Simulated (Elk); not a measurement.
# WSe2: a single-point run

Wanted: a converged single-point run for WSe2, and a check of what comes out.

Method: DFT, PBEsol, all-electron APW+lo, Dirac cores, scalar-relativistic bands; ground state, in Elk 11.2.3 (patched build).

1 further run of the same task is left out (it didn't finish).

### Step 1. The starting structure

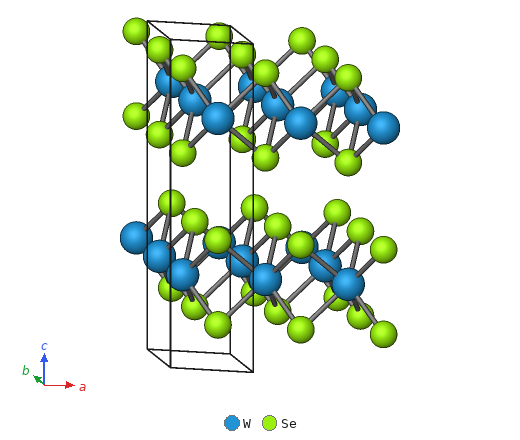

The starting structure, seen slightly off an axis (tungsten blue, selenium green). 3×3×1 cells are drawn.

As a file:

```cif
data_structure
_symmetry_space_group_name_H-M 'P 1'
_symmetry_Int_Tables_number 1
_cell_length_a 3.2900
_cell_length_b 3.2900
_cell_length_c 12.9700
_cell_angle_alpha 90.000
_cell_angle_beta 90.000
_cell_angle_gamma 120.000
_cell_volume 121.58
loop_
_atom_site_label
_atom_site_type_symbol
_atom_site_fract_x
_atom_site_fract_y
_atom_site_fract_z
_atom_site_occupancy
W1 W 0.33333 0.66667 0.25000 1
W2 W 0.66667 0.33333 0.75000 1
Se1 Se 0.33333 0.66667 0.62100 1
Se2 Se 0.66667 0.33333 0.12100 1
Se3 Se 0.33333 0.66667 0.87900 1
Se4 Se 0.66667 0.33333 0.37900 1
```

### Step 2. Running it

elk.in reads:

```
tasks
  0

xctype
  22

rgkmax
  7.5

gmaxvr
  14.0

lmaxapw
  9

lmaxo
  7

lmaxi
  2

nrmtscf
  1.5

lradstp
  4

nempty
  5

epspot
  1e-06

epsengy
  0.0001

maxscl
  50

swidth
  0.001

sppath
  './'

avec
  6.21719895006 0.00000000000 0.00000000000
  -3.10859947503 5.38425223113 0.00000000000
  0.00000000000 0.00000000000 24.50974783640

atoms
  2
  'W.in'
  2
  0.333333333333 0.666666666667 0.250000000000   0.000 0.000 0.000
  0.666666666667 0.333333333333 0.750000000000   0.000 0.000 0.000
  'Se.in'
  4
  0.333333333333 0.666666666667 0.621000000000   0.000 0.000 0.000
  0.666666666667 0.333333333333 0.121000000000   0.000 0.000 0.000
  0.333333333333 0.666666666667 0.879000000000   0.000 0.000 0.000
  0.666666666667 0.333333333333 0.379000000000   0.000 0.000 0.000

ngridk
  0 0 0
```

On the command line:

```
OMP_NUM_THREADS=2 elk
```

Output:

```text
┌─────────────────────────────────┐
│ Elk code version 11.2.3 started │
└─────────────────────────────────┘

Error(readinput): invalid ngridk : 0 0 0
```

Run time: 0.02 s. Hardware: 2 threads of Arm Neoverse N1, shared host; peak memory 0.05 GiB.

### Step 3. What went wrong

Nothing was computed: the input was turned down at the start. Its message: «Error(readinput): invalid ngridk : 0 0 0  »

The k-point mesh is ill-defined.

The usual advice: give one mesh of three positive integers.

### Step 4. Second try

elk.in, as its differences from that of step 2:

```diff
@@ -37,3 +37,3 @@
 maxscl
-  50
+  150
 
@@ -64,2 +64,2 @@
 ngridk
-  0 0 0
+  6 6 2
```

On the command line:

```
OMP_NUM_THREADS=2 elk
```

Excerpt of the output:

```text
┌─────────────────────────┐
│ Elk code version 11.2.3 │
└─────────────────────────┘

All units are atomic (Hartree, Bohr, etc.)

┌─────────────────────────────────────────────────┐
│ Ground-state run starting from atomic densities │
└─────────────────────────────────────────────────┘

Lattice vectors :
   6.217198950       0.000000000       0.000000000
  -3.108599475       5.384252231       0.000000000
   0.000000000       0.000000000       24.50974784

Reciprocal lattice vectors :
   1.010613519      0.5834779871      -0.000000000
   0.000000000       1.166955974       0.000000000
   0.000000000      -0.000000000      0.2563545471

Unit cell volume      :    820.4630078
Brillouin zone volume :   0.3023295518

Muffin-tin inner radius fraction :   0.1000000000E-01

Nuclei treated as point charges

Species : 1 (W)
 parameters loaded from : W.in
 name : tungsten
 nuclear charge    :   -74.00000000
 electronic charge :    74.00000000
 atomic mass :    335119.8193
[... 168 lines left out ...]
 (states/Hartree/unit cell)

Estimated indirect band gap :   0.3450371893E-01
 from k-point 1 to k-point 5
Estimated direct band gap   :   0.5562957215E-01
 at k-point 7

Charges :
 core                        :    164.0000000
 valence                     :    120.0000000
 interstitial                :    15.49126716
 muffin-tins (core leakage)
  species : 1 (W)
   atom 1                    :    71.50424279     (  0.1829510083E-05)
   atom 2                    :    71.50424279     (  0.1829510083E-05)
  species : 2 (Se)
   atom 1                    :    31.37506181     (  0.6624340161E-03)
   atom 2                    :    31.37506181     (  0.6624340161E-03)
   atom 3                    :    31.37506181     (  0.6624340161E-03)
   atom 4                    :    31.37506181     (  0.6624340161E-03)
 total in muffin-tins        :    268.5087328
 total calculated charge     :    283.9958898
 total charge                :    284.0000000
 error                       :   0.4110232078E-02

┌──────────────────────────────┐
│ Self-consistent loop stopped │
└──────────────────────────────┘

Warning : core states of species 2 leak from the muffin-tin :   0.6624340161E-03

Wrote STATE.OUT
```

Wall time 64 s (2 threads of Arm Neoverse N1, shared host); peak memory 0.19 GiB.

### Step 5. Results

| quantity | value |
| --- | --- |
| first try | refused |
| cause | ill-defined k-mesh |
| second try | converged, 16 SCF cycles |
| total energy | -1143892.2999 eV |
| gap on the mesh | 0.94 eV |

In words: The second try converges in 16 SCF cycles.
